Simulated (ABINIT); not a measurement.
# Phonons of NbC

Niobocarbide (NbC), cubic, space group Fm3̄m (No. 225), a = 4.486 Å. Frequencies computed with PBE in ABINIT from force constants that density-functional perturbation theory gave on 4 × 4 × 4 wavevectors (a plane-wave cutoff of 1007 eV and 12 × 12 × 12 k-points), at the computed lattice constants. Acoustic and optical branches have colours of their own. The density of states beside it is slightly smoothed.

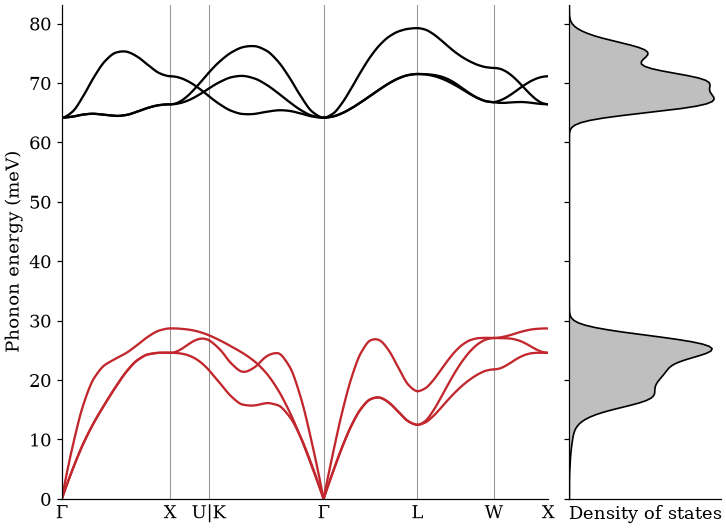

The highest frequency on these lines is 79.2 meV, at L. A gap from 28.7 to 64.1 meV parts the acoustic from the optical branches. Half of the modes lie below 28.6 meV. With these modes the heat capacity at 300 K is 75 % of the Dulong–Petit value.

Measured cost of this study's runs, whether or not they are used above (ABINIT, PBE, NbC, 2 atoms, k-mesh 12×12×12, cutoff 37 Ha), on shared hosts:

| run | q-mesh | hardware | wall time |
| --- | --- | --- | --- |
| single point | – | 16 MPI ranks of Arm Neoverse V2 | 6.7 s |
| phonons by linear response | 4×4×4 | 16 MPI ranks of Arm Neoverse V2 | 32 min |
| phonon dispersion | 4×4×4 | 1 thread of Arm Neoverse V2 | 0.54 s |

Each time is that of one step. Some steps read the files of earlier runs, which need not all be listed here.
